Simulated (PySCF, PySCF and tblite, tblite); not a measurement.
# C₃H₆O: conformers and averaged spectra, part 2 of 2

PySCF and tblite. Atoms count from 0. The steps go on from the part before.

## 10. Couplings, conformer 2: B3LYP/pcJ-1

The job: settings as JSON, then the geometry in Å.

```
{"job": {"xc": "B3LYP", "basis": "pcJ-1", "kind": "j"}, "charge": 0, "multiplicity": 1}
C      1.960492    -0.043825    -0.201375
C      0.652372    -0.057612    -0.462168
O     -0.284591    -0.216770     0.491154
C     -1.615279    -0.225540     0.054865
H      2.333145    -0.166160     0.817770
H      2.672863     0.091646    -1.014986
H      0.270522     0.063990    -1.485871
H     -1.897097     0.728458    -0.426819
H     -1.811326    -1.051020    -0.653404
H     -2.247932    -0.368991     0.940493
```

The program printed:

```text
coarse grid: 8064 points
cycle   1  E = -193.0193038278  dE =  3.591e-01  |g| = 5.724e-01  |ddm| = 2.398e+00
cycle   2  E = -192.9561089083  dE =  6.319e-02  |g| = 8.241e-01  |ddm| = 1.047e+00
cycle   3  E = -193.0808263458  dE = -1.247e-01  |g| = 9.603e-02  |ddm| = 6.544e-01
cycle   4  E = -193.0821367689  dE = -1.310e-03  |g| = 4.476e-02  |ddm| = 7.800e-02
cycle   5  E = -193.0825305308  dE = -3.938e-04  |g| = 1.716e-02  |ddm| = 3.941e-02
cycle   6  E = -193.0826025736  dE = -7.204e-05  |g| = 3.369e-03  |ddm| = 1.473e-02
cycle   7  E = -193.0826051872  dE = -2.614e-06  |g| = 3.457e-04  |ddm| = 2.637e-03
final grid: 77064 points
cycle   8  E = -193.1251044760  dE = -9.554e-05  |g| = 5.680e-03  |ddm| = 1.254e-02
cycle   9  E = -193.1251007388  dE =  3.737e-06  |g| = 7.072e-03  |ddm| = 7.174e-03
cycle  10  E = -193.1251104865  dE = -9.748e-06  |g| = 1.355e-03  |ddm| = 4.279e-03
cycle  11  E = -193.1251107747  dE = -2.882e-07  |g| = 5.550e-04  |ddm| = 1.373e-03
cycle  12  E = -193.1251108400  dE = -6.537e-08  |g| = 1.397e-04  |ddm| = 4.663e-04
cycle  13  E = -193.1251108448  dE = -4.731e-09  |g| = 1.192e-05  |ddm| = 1.017e-04
cycle  14  E = -193.1251108448  dE = -2.797e-11  |g| = 4.688e-06  |ddm| = 1.067e-05
converged SCF energy = -193.1251108448

Indirect spin-spin couplings (Hz)
  i      j    bonds     total        FC       PSO       DSO        SD
  0 C    1 C    1     91.679   100.325    -8.823     0.176         -
  0 C    2 O    2    -10.773   -12.107     1.301     0.033         -
  0 C    3 C    3      5.214     5.172     0.165    -0.123         -
  0 C    4 H    1    167.895   166.498     0.811     0.586         -
  0 C    5 H    1    174.116   172.651     0.913     0.552         -
  0 C    6 H    2      9.135    10.417    -0.755    -0.527         -
  0 C    9 H    4      0.531     0.572     0.378    -0.419         -
  1 C    2 O    1     25.326    20.747     4.697    -0.118         -
  1 C    3 C    2     -1.651    -1.318    -0.266    -0.067         -
  1 C    4 H    2     -5.879    -4.179    -1.253    -0.447         -
  1 C    5 H    2      7.189     8.806    -1.205    -0.412         -
  1 C    6 H    1    176.428   175.419     0.014     0.994         -
  1 C    7 H    3      2.577     2.699    -0.033    -0.088         -
  1 C    8 H    3      2.657     2.775    -0.035    -0.083         -
  1 C    9 H    3     14.615    14.706     0.567    -0.658         -
  2 O    3 C    1     21.253    22.087    -0.733    -0.101         -
  2 O    4 H    3     -3.502    -3.926     0.429    -0.005         -
  2 O    5 H    3    -12.165   -12.463    -0.005     0.302         -
  2 O    6 H    2     -1.548    -1.724    -0.054     0.230         -
  2 O    7 H    2     -2.470    -1.865    -0.782     0.178         -
  2 O    8 H    2     -2.440    -1.833    -0.785     0.178         -
  2 O    9 H    2    -14.141   -13.509    -0.731     0.099         -
  3 C    4 H    4     -0.191    -0.184     0.389    -0.396         -
  3 C    5 H    4      0.935     0.945     0.374    -0.385         -
  3 C    6 H    3      8.071     8.067    -0.067     0.070         -
  3 C    7 H    1    145.710   144.715     0.284     0.711         -
  3 C    8 H    1    145.703   144.708     0.284     0.711         -
  3 C    9 H    1    151.240   150.312     0.253     0.674         -
  4 H    5 H    2     -0.557    -0.871     3.962    -3.649         -
  4 H    6 H    3     14.736    15.207     2.789    -3.259         -
  4 H    7 H    5     -0.428    -0.289     1.170    -1.309         -
  4 H    8 H    5     -0.430    -0.290     1.155    -1.294         -
  5 H    6 H    3      7.376     7.758     0.182    -0.564         -
  5 H    7 H    5     -0.601    -0.482     0.914    -1.032         -
  5 H    8 H    5     -0.603    -0.484     0.908    -1.027         -
  6 H    9 H    4     -0.545    -0.410     1.973    -2.107         -
  7 H    8 H    2     -8.749    -8.762     2.522    -2.510         -
  7 H    9 H    2    -12.888   -12.849     2.553    -2.593         -
  8 H    9 H    2    -12.904   -12.864     2.551    -2.591         -
```

Wall time 12 s (1 thread of Intel Xeon Platinum 8175M at 2.50GHz, shared host); peak memory 0.78 GiB.

Key values: HOMO -6.25 eV, LUMO 0.51 eV; dipole 1.83 D.

## 11. Averages: properties at PBE0/pcSseg-1 in chloroform

The job: settings as JSON, then the geometry in Å.

```
{"job": {"study": "conf", "smiles": "C=COC", "search": {"seed": 2650, "n_embed": 60, "ff_keep": 14, "window": 3.0, "nmax": 6, "temps": [250, 273.15, 298.15, 323.15, 373.15], "t_ref": 298.15, "order": 0.0005, "geom": true}, "level": {"nmr": {"xc": "PBE0", "basis": "pcSseg-1", "solvent": "chloroform"}, "sp": {"xc": "PBE0", "basis": "def2-TZVP", "solvent": "chloroform"}, "j": {"xc": "B3LYP", "basis": "pcJ-1"}}, "kind": "conf"}, "charge": 0, "multiplicity": 1}
C      1.564289     0.347712    -0.849329
C      1.038708    -0.472138     0.068660
O     -0.250354    -0.615405     0.411076
C     -1.186338     0.178796    -0.262701
H      0.968866     1.030260    -1.457396
H      2.643394     0.340210    -1.004583
H      1.664700    -1.145339     0.662399
H     -2.173964    -0.072016     0.144397
H     -0.991183     1.254797    -0.105662
H     -1.179432    -0.022496    -1.348989
```

The program printed:

```text
conformer  sym    E(xTB)   E(DFT)   G(298.15 K)  weight  dipole/D
    1     Cs      0.000    0.000    0.000   0.9045    1.061
    2     Cs      2.215    2.122    1.332   0.0955    2.093

mean shielding (ppm) by class
class atoms           250 K   273.15 K   298.15 K   323.15 K   373.15 K
  0 C  0             97.732     97.644     97.543      97.44     97.239
  1 C  1             23.703     23.696     23.687     23.678      23.66
  2 O  2            217.115    217.463    217.858    218.261     219.05
  3 C  3            130.583    130.498      130.4    130.301    130.106
  4 H  4             27.081     27.075     27.068     27.061     27.048
  5 H  5             27.132      27.13     27.128     27.127     27.123
  6 H  6             24.574     24.581     24.591       24.6     24.618
  7 H  7,8,9         27.694     27.693     27.692     27.692      27.69
```

Run time: 61 s. Hardware: 1 thread of Intel Xeon Platinum 8175M at 2.50GHz, shared host. This counts the runs that the step sums up.

The search (ETKDG and KDG, MMFF94s, GFN2-xTB) embedded 60 structures, kept 2 distinct ones after the force field and 2 after xTB; 2 were carried on (window 3.0 kcal/mol at the search's own energies). Energies: PBE0/def2-TZVP in chloroform with D3(BJ).

Conformer by conformer (298 K):

```csv
no.,group,mirror pair,ΔE xTB,ΔE DFT,ΔG,weight (%),μ (D),C0–C1–O2–C3 (°),"A, B, C (GHz)"
1,Cs,no,0.00,0.00,0.00,90.4,1.06,0,"18.61, 6.38, 4.90"
2,Cs,no,2.21,2.12,1.33,9.6,2.09,-179,"40.69, 4.53, 4.19"
```

Energies in kcal/mol. ΔG holds xTB vibrations and rotation, symmetry numbers and mirror pairs.

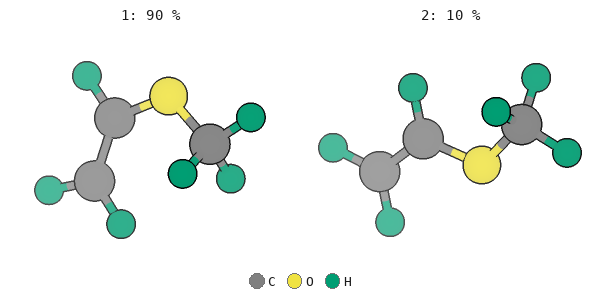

Conformers, most populated first.

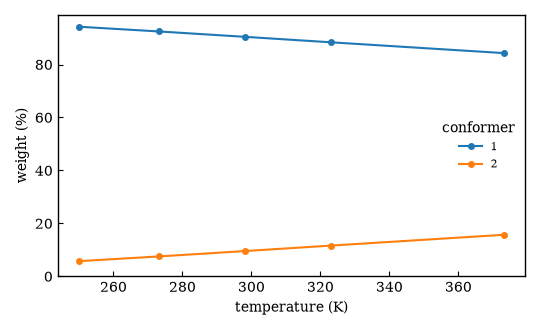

Weights against temperature.

How the weights hang on the way they are made:

```csv
scheme,1,2,mean μ (D)
DFT free energy,90,10,1.16
"DFT energy, symmetry counted",97,3,1.09
DFT energy alone,97,3,1.09
"xTB energy, symmetry counted",98,2,1.08
xTB free energy,92,8,1.15
lowest conformer only,100,0,1.06
equal weights,50,50,1.58
```

Shifts against references run at the same level (17O H2O 341.0, 1H TMS 31.25, 13C TMS 185.2 ppm of shielding), by class of atoms, at 298 K:

```csv
atoms,environment,no. 1,no. 2,average,measured
C1,alkene carbon bearing oxygen,161.4,161.9,161.5,152.9
C0,β carbon of an enol-ether or enamine type C=C,87.1,92.1,87.6,85.5
C3,methyl carbon bonded to O,54.3,59.1,54.8,–
H6,hydrogen on an alkene carbon bearing oxygen,6.70,6.25,6.66,6.44
H4,hydrogen on a β carbon of an enol-ether or enamine type C=C,4.15,4.48,4.18,4.03
H5,hydrogen on a β carbon of an enol-ether or enamine type C=C,4.11,4.20,4.12,3.88
"H7, H8, H9",hydrogen on a methyl carbon bonded to O,3.55,3.58,3.55,3.16
O2,ether oxygen,125.0,105.5,123.1,–
```

Measured: solution, not stated per compound (mostly CDCl3 or CCl4); Pretsch, Buehlmann, Badertscher, Structure Determination of Organic Compounds, 4th ed. (2009); unspecified (compiled from literature); RSC Adv. 2025, Origin of 13C NMR chemical shifts elucidated based on molecular orbital theory (ESI).

Couplings (Hz, B3LYP/pcJ-1; one pair named for each class), from conformers that hold 100 % of the weight:

```csv
pair,bonds,no. 1,no. 2,average
C1–H6,1,190.7,176.4,189.3
C0–H5,1,173.9,174.1,173.9
C0–H4,1,165.7,167.9,165.9
C3–H7,1,148.3,147.6,148.2
C0–C1,1,85.0,91.7,85.6
C1–O2,1,27.8,25.3,27.5
O2–C3,1,22.9,21.2,22.8
O2–H6,2,-26.5,-1.6,-24.1
H7–H8,2,-11.5,-11.5,-11.5
C0–H6,2,10.0,9.1,9.9
C1–H5,2,6.5,7.2,6.5
O2–H7,2,-6.5,-6.3,-6.5
C1–H4,2,-4.2,-5.9,-4.4
C0–O2,2,5.2,-10.8,3.7
H4–H5,2,-2.0,-0.6,-1.9
H4–H6,3,15.7,14.7,15.6
C3–H6,3,9.0,8.1,8.9
H5–H6,3,8.0,7.4,8.0
C1–H7,3,4.9,6.6,5.1
O2–H5,3,-4.1,-12.2,-4.9
O2–H4,3,-3.4,-3.5,-3.4
C3–H5,4,0.9,0.9,0.9
H6–H7,4,-0.7,-0.2,-0.7
C0–H7,4,0.6,0.2,0.6
```

Effective distances for nuclear Overhauser effects, ⟨r⁻⁶⟩^(−1/6) over all pairs of two classes (Å): H4···H5 1.87; H5···H6 2.44; H4···H7 2.59; H4···H6 3.11; H6···H7 3.45.

## 12. Summary of results

The summary covers parts 1 to 2.

```
                                         quantity                                                value
                                       conformers  2; the first in weight is no. 1 (Cs), 90 % at 298 K
                          root-mean-square dipole                                               1.20 D
averaged 13C shifts (PBE0/pcSseg-1 in chloroform)                                161.5, 87.6, 54.8 ppm
 averaged 1H shifts (PBE0/pcSseg-1 in chloroform)                           6.66, 4.18, 4.12, 3.55 ppm
```

In words: Conformer 1 leads with 90 % at 298 K, and its share goes from 94 % at 250 K to 84 % at 373 K. Among conformers over 5 %, C0 differs by 5.0 ppm, while the average moves by 0.5 ppm from 250 to 373 K. Against 4 measured 1H shifts the average misses by 0.25 ppm, the leading conformer alone by 0.25 ppm. Against 2 measured 13C shifts the average misses by 5.3 ppm, the leading conformer alone by 5.1 ppm. Vibration is missing from the shifts, so part of that gap is not the functional's. Among vicinal couplings, O2–H5 differs most between the conformers listed (-4.1 for no. 1, -12.2 for no. 2; average -4.9 Hz).
